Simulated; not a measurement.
# Run report: CHCl2Mg (charge +1), single-point calculation

- system: CHCl2Mg, charge +1
- method: RKS PBE-D4/def2-TZVPP

The geometry comes from this level: PBE0-D4/def2-TZVP.

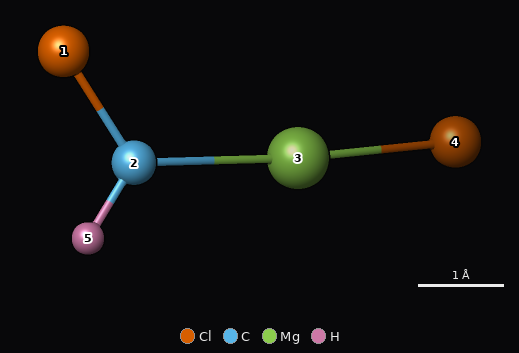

**Figure 1.** The structure (ball-and-stick view, seen at an oblique angle; atoms are numbered from 1 in the order of the input). Sticks mark near contacts. Bond lengths as drawn: Cl–Mg 2.13 Å, C–Cl 1.62 Å, C–H 1.10 Å and C–Mg 2.21 Å.

Results in brief

| quantity | value |
| --- | --- |
| outcome | converged |
| total energy | −31521.6520 eV |
| mean-field energy | −31521.5676 eV |
| dispersion energy | −0.0844 eV |
| SCF solution under orbital rotations | stable |
| hardware | 2 threads of Arm Neoverse V1, 23 GiB of memory available, shared host |
| wall time | 4.4 s (CPU time 7.4 s) |
| peak memory | 0.19 GiB |

Input
```yaml
crystal:
  periodic: [false, false, false]
  atoms:
    - {symbol: Cl, position_ang: [2.004871, -0.997271, 0.325411]}
    - {symbol: C, position_ang: [0.986322, 0.238478, 0.093960]}
    - {symbol: Mg, position_ang: [-1.201421, 0.002577, -0.123879]}
    - {symbol: Cl, position_ang: [-3.291060, -0.362386, -0.314924]}
    - {symbol: H, position_ang: [1.544759, 1.183006, 0.064087]}
basis:
  gaussian: {orbitals: def2-TZVPP}
total_charge: 1
hamiltonian: {xc: pbe, dispersion: d4}
```

Command:
```bash
dft run in.yaml --threads 2 --pin off --events-out ev --progress --plain --max-ram 4352MiB
```

Output
```
Functional definition: PBE
  name "PBE"
  cite "Perdew, Burke & Ernzerhof, Phys. Rev. Lett. 77, 3865 (1996) doi:10.1103/PhysRevLett.77.3865"
  parent pbe
  parameter kappa = 0.804
  parameter beta = 0.06672455060314922
  exchange = pbe_x(kappa = kappa, mu = beta*pi^2/3)
  correlation = pbe_c(beta = beta)
1115 factors; their error is unknown
mean field evaluation 1: about -31509.3674 eV, gradient 7.1e1 eV
mean field evaluation 2: about -31475.6144 eV, gradient 1.2e2 eV
mean field evaluation 4: about -31482.6259 eV, gradient 7.5e1 eV
mean field evaluation 8: about -31521.5441 eV, gradient 2.8e0 eV
mean field evaluation 16: about -31521.5676 eV, gradient 9.6e-3 eV
mean field evaluation 32: about -31521.4717 eV, gradient 2.6e0 eV
mean field -31521.56756020 eV, -1158.3962417515 hartree, gradient 1.6e-5 eV, S^2 0.000000; 5 other end points of the search recorded, 0 dependent functions left out
reference -31521.56760097 eV, -1158.3962432497 hartree; 26, 26 occupied and 135, 135 virtual orbitals, 1115 factors
Total energy: -31521.65199811 eV, -1158.3993447873 hartree
```
